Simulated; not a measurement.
**Kohn anomalies in YRh (Pm-3m)**

Wanted: frequencies of YRh (Pm-3m) solved wavevector by wavevector at several smearings.

Calculated with an electronic-structure code; DFT PBEsol, scalar-relativistic, plane waves, PAW.

## 1. Starting point

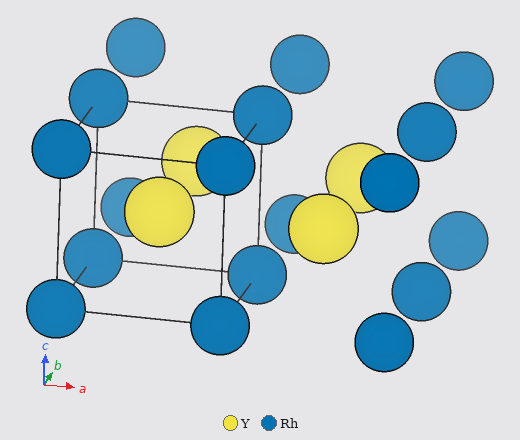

Start, viewed slightly off an axis; yttrium yellow, rhodium blue. 2×2×1 cells are drawn. Some periodic images of atoms are drawn too.

## 2. Relaxing cell and atoms

Lattice constant and positions set the bands and the force constants, so the cell is relaxed first.

File input.yaml:

```yaml
crystal:
  lattice:
    - [3.407, 0.0, 0.0]
    - [0.0, 3.407, 0.0]
    - [0.0, 0.0, 3.407]
  atoms:
    - { symbol: "Y", position: [0.5, 0.5, 0.5] }
    - { symbol: Rh, position: [0.0, 0.0, 0.0] }
kpoints:
  mp_grid: { grid: [8, 8, 8] }
hamiltonian:
  xc: pbesol
scf:
  occupations: { method: gaussian, width: 0.1 }
output:
  forces: true
  stress: true
  eigenvalues: true
relax:
  adjacent_minimum: "off"
  f_tol: 0.005
  max_steps: 80
  cell: { stress_tol: 0.05 }
```

On the command line:

```
$ dft run input.yaml --threads 4 --pin off --max-ram 8192MiB --backend cpu --events-out ev --progress --plain --runs-dir out
```

Numbers of over 12 decimals in the logs are rounded to 6 here.

Log:

```text
[the first part of the log is left out]
  E_xc         = -393.783494
  E_vxc        = -478.051481  (∫ρ·V_xc dr)
  E_paw        = -6298.918118  (= ΣΔE_a)
  E_vpaw       = -329.047148  (= ΣTr[D̂ρ^β])
  E_aug_tail   = 0.000866  (compensation charges beyond the density's cutoff)
  E_ewald      = -3112.573559
  E_core_change = 0.424972  (= ΣΔE_core)
  E_smearing   = -0.011317  (= −TS)
  E_closure    = -0.000000  (closes the sum)
  Σ components = -10135.397938   (vs F -10135.397938, Δ=0.00e0)
--- Forces (eV/Å), atoms counted from 1 ---
  atom   1  Y      0.00000000     0.00000000     0.00000000
  atom   2  Rh    -0.00000000     0.00000000    -0.00000000
  max |Σ_I F_I| component: 1.89e-29 eV/Å
--- Stress (GPa, compression-positive) ---
        0.006404       0.000000      -0.000000
        0.000000       0.006404      -0.000000
       -0.000000      -0.000000       0.006404
  P = ⅓ Tr σ = 0.0064 GPa (0.064 kbar)
--- Band table (eV; the first three rows and the last of 35) ---
  k-point 0: bands = ["-62.1158", "-30.0490", "-30.0490", "-30.0490", "-26.0851", "-5.9232", "-5.9232", "-5.9232", "9.9022", "11.8390", "11.8390", "14.1515", "14.1515", "14.1515", "18.1188", "18.1188", "21.9333", "21.9333"]
  k-point 1: bands = ["-62.1155", "-30.0551", "-30.0486", "-30.0486", "-26.0760", "-6.0166", "-5.9186", "-5.9186", "10.2069", "11.9536", "12.0423", "14.1233", "14.1233", "14.1985", "17.8685", "18.1946", "20.8319", "20.8319"]
  k-point 2: bands = ["-62.1150", "-30.0698", "-30.0474", "-30.0474", "-26.0540", "-6.2348", "-5.9073", "-5.9073", "11.0401", "12.2679", "12.5446", "14.0657", "14.0657", "14.3168", "17.2393", "18.0655", "19.4722", "19.4722"]
  k-point 34: bands = ["-62.1112", "-30.0755", "-30.0755", "-30.0755", "-25.9439", "-6.3744", "-6.3744", "-6.3744", "13.4047", "13.4047", "13.4047", "14.8024", "14.8024", "14.8024", "15.2103", "15.2103", "20.9123", "22.9000"]
--- Relaxed structure (4 steps of the walk, 3 accepted, 1 SCFs on fresh bases) ---
  F+E_penalty+E_count = -10135.39793839 eV   max|allowed force component| = 9.598e-30 eV/Å   (the final SCF, on the basis selected at the relaxed cell)
  cell:  # Å, volume = 38.7732 Å³
    - [3.384626, 0, 0]
    - [0, 3.384626, 0.0]
    - [0, 0.0, 3.384626]
  atoms:
    - { symbol: Y, position: [0.500000, 0.500000, 0.500000] }
    - { symbol: Rh, position: [0, 0, 0] }
```

Wall time 3.9 s (4 threads of Arm Neoverse N1, shared host); peak memory 0.34 GiB; 13 s of CPU time.

Relaxation path:

```csv
step,energy less that of the first step (eV),largest force component (eV/Å),pressure (GPa),volume (Å³)
1,0.0000,0.0000,-2.29,39.55
2,0.0080,0.0000,3.95,37.61
3,-0.0057,0.0000,-0.12,38.81
4,-0.0057,0.0000,0.00,38.77
5,-0.0056,0.0000,0.01,38.77
```

The log counts 1 steps on a newly chosen plane-wave basis, not all of them marked here; energy and pressure can jump at such steps. Relaxation step 2 was tried and not accepted.

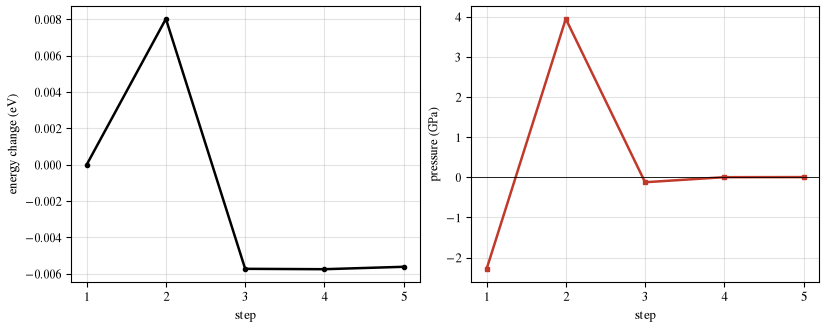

Energy and pressure along the relaxation.

```csv
"conventional cell, symmetrised",before,after,change
a (Å),3.407,3.385,-0.7 %
b (Å),3.407,3.385,-0.7 %
c (Å),3.407,3.385,-0.7 %
volume (Å³/atom),19.77,19.39,-2.0 %
```

Final coordinates:

```xyz
2
Lattice="3.3846 0.0000 0.0000 0.0000 3.3846 0.0000 0.0000 0.0000 3.3846" Properties=species:S:1:pos:R:3 pbc="T T T"
Y     1.6923    1.6923    1.6923
Rh    0.0000    0.0000    0.0000
```

Numbers from this step:

| Quantity | Value |
| --- | --- |
| pressure | 0.006404 GPa |
| volume per atom | 19.39 Å³ |
| metallic on mesh | yes |
| gap on the k-mesh | 0 eV |

The largest force is now zero by symmetry and the largest stress component 0.0064 GPa, small enough for phonons.

## 3. Phonons along a line: Fermi–Dirac smearing of 0.1 eV

Each wavevector is solved by itself, so no interpolation smooths a dip of the branch.

File input.yaml:

```yaml
crystal:
  lattice:
    - [3.3846255418, 0.0, 0.0]
    - [0.0, 3.3846255418, 0.0]
    - [0.0, 0.0, 3.3846255418]
  atoms:
    - { symbol: "Y", position: [0.5, 0.5, 0.5] }
    - { symbol: Rh, position: [0.0, 0.0, 0.0] }
kpoints:
  mp_grid: { grid: [16, 16, 16] }
hamiltonian:
  xc: pbesol
scf:
  occupations: { method: fermi_dirac, width: 0.1 }
output:
  eigenvalues: true
phonons:
  method: dfpt
  qpoints:
    - [0, 0, 0]
    - [0.0, 0.0625, 0.0]
    - [0.0, 0.1875, 0.0]
    - [0.0, 0.3125, 0.0]
    - [0.0, 0.4375, 0.0]
```

Log:

```text
[...]
Crystal: 2 atoms, lattice volume = 38.773 Å³
Basis set: ecut = 420 eV, 739 PW (Γ), exchange–correlation on 48×48×48 points (8 copies of the dense FFT grid, shifted against one another)
Bands: 18, of which v1, the nominal top of the filled ones, is band 14 counted from 1 (13 counted from 0)
Symmetry: 48 space group operations
k-points: 165 of 4096
[...]
SCF iter   1: F=—  HF=-10135.451016 eV  |F-HF|=—  |Δ(HF+E_count)|=         —  Δρ=1.15e-2  dr2=7.24e-2  ethr=1.77e-3  ⟨swp⟩=4.3  Hψ=12115  notcnv=0
[...]
SCF iter   8: F=-10135.442956 eV  HF=-10135.442956 eV  |F-HF|=0.00e0  |Δ(HF+E_count)|=    0.00e0  Δρ=5.08e-8  dr2=6.86e-13  ethr=1.00e-12  ⟨swp⟩=5.0  Hψ=11589  notcnv=0
SCF 1 converged in 8 iterations: F = -10135.442956 eV  dr2 = 6.86e-13
[...]
NSCF: frozen V_eff on 165 k-points
[...]
DFPT response loops at q = (0, 0, 0) (fractional): preconditioner auto → Kerker (q_TF=auto, 2.584 Å⁻¹) (partly filled bands, converged f_vac=0.000); β = 1.00, the filter's whole step (`scf.mixing.beta` (0.50) is not read by the response loops under this deck's `scf.mixing.preconditioner`; to damp them name `kerker` or `kerker_dos`, under which they read `scf.mixing.beta`, and type it under 1.00, their step now; both keys bind the ground state too); Broyden in place of MSR1
[...]
SCF converged after 8 iterations
Free energy (F): -10135.442956 eV
[...]
Internal energy: -10135.410948 eV  (E = F + TS)
E sigma→0 (E₀):  -10135.426952 eV
Entropy (-TS):   -0.032008 eV (-16.004 meV/atom)
Fermi energy:    15.848456 eV
[...]
--- Band table (eV; the first three rows and the last of 165) ---
  k-point 0: bands = [... 10 lower, 11.8474, 14.1634, 14.1634, 14.1634, 18.1198, 18.1198, 21.9284, 21.9284]
  k-point 1: bands = [... 10 lower, 11.9000, 14.1558, 14.1558, 14.1755, 18.0550, 18.1434, 21.5425, 21.5425]
  k-point 2: bands = [... 10 lower, 12.0509, 14.1352, 14.1352, 14.2105, 17.8689, 18.1959, 20.8284, 20.8284]
  k-point 164: bands = [... 10 lower, 13.4154, 14.8016, 14.8016, 14.8016, 15.2263, 15.2263, 20.9185, 22.8915]
--- Phonons (Γ-DFPT): 2 representative perturbations + reference (Σ response iterations 6) ---
  ASR residual: 8.933e-4 → 0.000e0 eV/Å²; symmetrization residual: 7.975e-6 eV/Å²
  ASR residual per site (eV/Å²): 2.58e-4 8.93e-4
  Γ frequencies (cm⁻¹): 0.00 0.00 0.00 145.03 145.03 145.03
  non-analytic LO–TO correction: not included (Born effective charges unavailable; polar crystals: no LO–TO splitting at Γ)
--- Phonons (arbitrary-q DFPT): 5 explicit q-points ---
  q = [0, 0, 0] (of the zone-centre solve; hermiticity 4.32e-6, symmetrization 4.04e-12): -0.00 -0.00 0.00 145.03 145.03 145.03
  q = [0, 0.0625, 0] (4 solved perturbations in 4032 linear systems a pass and spin channel, the states on 1296 of 4096 k-point pairs; hermiticity 1.12e-6, symmetrization 9.20e-11): 13.59 13.59 27.39 144.35 144.35 148.36
[...]
sum rule: each row above includes the acoustic sum rule's correction from the zone centre's row sums; it moved no ω² by more than (1.54 cm⁻¹)²
```

Wall time 7.2 min (4 threads); peak memory 2.2 GiB.

Each wavevector solved by linear response. The frequency by |q| along the line:

```csv
|q| along the line (Å⁻¹),mode 1 = mode 2 (cm⁻¹),mode 3 (cm⁻¹),mode 4 (cm⁻¹),mode 5 (cm⁻¹),mode 6 (cm⁻¹)
0.000,0,0,145,145,145
0.116,13.6,27.4,144,144,148
0.348,40.1,76.5,139,139,171
0.580,64.4,109,127,127,198
0.812,85.5,114,114,124,213
```

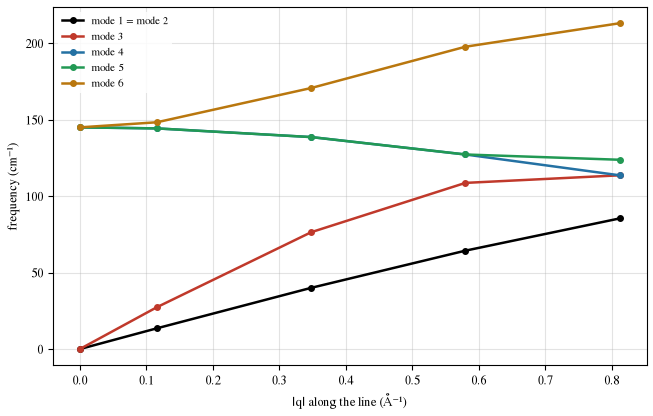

Frequency against |q| along the line.

## 4. Phonons along a line: Fermi–Dirac smearing of 0.25 eV

Each wavevector is solved by itself, so no interpolation smooths a dip of the branch.

Changes to input.yaml since step 3:

```diff
@@ -13,3 +13,3 @@
 scf:
-  occupations: { method: fermi_dirac, width: 0.1 }
+  occupations: { method: fermi_dirac, width: 0.25 }
 output:
```

Wider smearing eases the sum over k-points of a metal but moves the result away from its zero-temperature value.

Log:

```text
band count auto-derived: 20 (N_el = 28.0; filled up to band 14; 18 by the electrons, moments and atoms)
[...]
Crystal: 2 atoms, lattice volume = 38.773 Å³
Basis set: ecut = 420 eV, 739 PW (Γ), exchange–correlation on 48×48×48 points (8 copies of the dense FFT grid, shifted against one another)
Bands: 20, of which v1, the nominal top of the filled ones, is band 14 counted from 1 (13 counted from 0)
Symmetry: 48 space group operations
k-points: 165 of 4096
[...]
SCF iter   1: F=—  HF=-10135.535208 eV  |F-HF|=—  |Δ(HF+E_count)|=         —  Δρ=1.14e-2  dr2=7.41e-2  ethr=1.77e-3  ⟨swp⟩=4.1  Hψ=12698  notcnv=0
[...]
SCF iter   8: F=-10135.526878 eV  HF=-10135.526878 eV  |F-HF|=3.64e-12  |Δ(HF+E_count)|=    0.00e0  Δρ=6.86e-8  dr2=1.19e-12  ethr=1.00e-12  ⟨swp⟩=5.0  Hψ=12265  notcnv=0
SCF 1 converged in 8 iterations: F = -10135.526878 eV  dr2 = 1.19e-12
[...]
SCF converged after 8 iterations
Free energy (F): -10135.526878 eV
[...]
Internal energy: -10135.317473 eV  (E = F + TS)
E sigma→0 (E₀):  -10135.422175 eV
Entropy (-TS):   -0.209404 eV (-104.702 meV/atom)
Fermi energy:    15.818320 eV
[...]
--- Band table (eV; the first three rows and the last of 165) ---
  k-point 0: bands = [... 10 lower, 11.8469, 14.1623, 14.1623, 14.1623, 18.1241, 18.1241, 21.9359, 21.9359, ... 2 higher]
  k-point 1: bands = [... 10 lower, 11.8995, 14.1547, 14.1547, 14.1744, 18.0593, 18.1477, 21.5490, 21.5490, ... 2 higher]
  k-point 2: bands = [... 10 lower, 12.0503, 14.1340, 14.1340, 14.2094, 17.8732, 18.2000, 20.8339, 20.8339, ... 2 higher]
  k-point 164: bands = [... 10 lower, 13.4144, 14.8036, 14.8036, 14.8036, 15.2252, 15.2252, 20.9161, 22.9007, ... 2 higher]
[...]
ASR residual: 1.185e-3 → 0.000e0 eV/Å²; symmetrization residual: 9.841e-6 eV/Å²
  ASR residual per site (eV/Å²): 1.18e-3 1.03e-3
  Γ frequencies (cm⁻¹): 0.00 0.00 0.00 145.66 145.66 145.66
[...]
--- Phonons (arbitrary-q DFPT): 5 explicit q-points ---
[...]
```

Elapsed: 7.6 min, on 4 threads; peak memory 2.4 GiB.

Each wavevector solved by linear response. The frequency by |q| along the line:

```csv
|q| along the line (Å⁻¹),mode 1 = mode 2 (cm⁻¹),mode 3 (cm⁻¹),mode 4 (cm⁻¹),mode 5 (cm⁻¹),mode 6 (cm⁻¹)
0.000,0,0,146,146,146
0.116,13.5,27.5,145,145,149
0.348,39.8,75.4,139,139,170
0.580,64.4,107,128,128,198
0.812,85.8,113,113,121,215
```

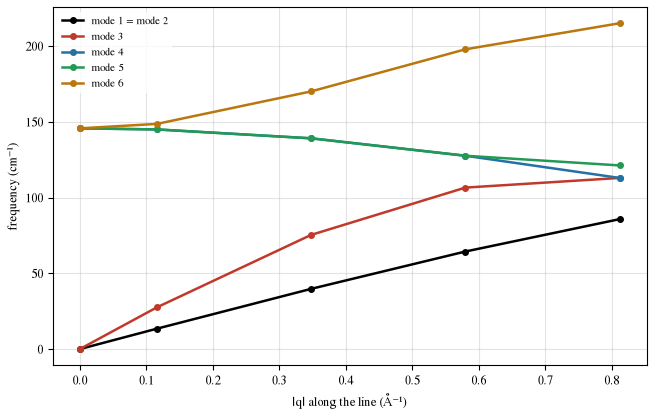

Frequency, plotted against |q| along the line.

Against step 3 (now smearing width 0.25 eV), the free energy moves by -42.0 meV an atom.

## 5. Phonons along a line: Fermi–Dirac smearing of 0.04 eV

The smearing blurs the Fermi surface that screens the phonons; a Fermi–Dirac width is an electronic temperature.

Changes to input.yaml since step 4:

```diff
@@ -13,3 +13,3 @@
 scf:
-  occupations: { method: fermi_dirac, width: 0.25 }
+  occupations: { method: fermi_dirac, width: 0.04 }
 output:
```

Narrower smearing comes nearer the zero-temperature value but asks more of the mesh.

Log:

```text
[...]
Crystal: 2 atoms, lattice volume = 38.773 Å³
Basis set: ecut = 420 eV, 739 PW (Γ), exchange–correlation on 48×48×48 points (8 copies of the dense FFT grid, shifted against one another)
Bands: 18, of which v1, the nominal top of the filled ones, is band 14 counted from 1 (13 counted from 0)
Symmetry: 48 space group operations
k-points: 165 of 4096
[...]
SCF iter   1: F=—  HF=-10135.437097 eV  |F-HF|=—  |Δ(HF+E_count)|=         —  Δρ=1.17e-2  dr2=7.51e-2  ethr=1.77e-3  ⟨swp⟩=4.9  Hψ=12424  notcnv=0
[...]
SCF iter   8: F=-10135.428677 eV  HF=-10135.428677 eV  |F-HF|=1.82e-12  |Δ(HF+E_count)|=    0.00e0  Δρ=4.94e-8  dr2=8.05e-13  ethr=1.00e-12  ⟨swp⟩=5.0  Hψ=10868  notcnv=0
SCF 1 converged in 8 iterations: F = -10135.428677 eV  dr2 = 8.05e-13
[...]
SCF converged after 8 iterations
Free energy (F): -10135.428677 eV
[...]
Internal energy: -10135.422375 eV  (E = F + TS)
E sigma→0 (E₀):  -10135.425526 eV
Entropy (-TS):   -0.006302 eV (-3.151 meV/atom)
Fermi energy:    15.864788 eV
[...]
--- Band table (eV; the first three rows and the last of 165) ---
  k-point 0: bands = [... 10 lower, 11.8462, 14.1616, 14.1616, 14.1616, 18.1190, 18.1190, 21.9280, 21.9280]
  k-point 1: bands = [... 10 lower, 11.8988, 14.1540, 14.1540, 14.1737, 18.0542, 18.1426, 21.5422, 21.5422]
  k-point 2: bands = [... 10 lower, 12.0497, 14.1334, 14.1334, 14.2087, 17.8682, 18.1951, 20.8281, 20.8281]
  k-point 164: bands = [... 10 lower, 13.4138, 14.8015, 14.8015, 14.8015, 15.2241, 15.2241, 20.9179, 22.8914]
[...]
ASR residual: 2.809e-4 → 0.000e0 eV/Å²; symmetrization residual: 7.716e-6 eV/Å²
  ASR residual per site (eV/Å²): 3.51e-5 2.81e-4
  Γ frequencies (cm⁻¹): 0.00 0.00 0.00 145.34 145.34 145.34
[...]
--- Phonons (arbitrary-q DFPT): 5 explicit q-points ---
[...]
```

Wall time 7.1 min (4 threads); peak memory 2.3 GiB.

(Part 1 of 2 ends here.)

[Logs are printed without paths, hosts, clocks, repeated set-up lines and the standing remarks that a program may print on its own settings, such as how far it seeks lower states.]

[Hosts, paths, dates, database ids (printed as entryN), source tags and the programs' standing remarks are cut or masked in the printed files.]
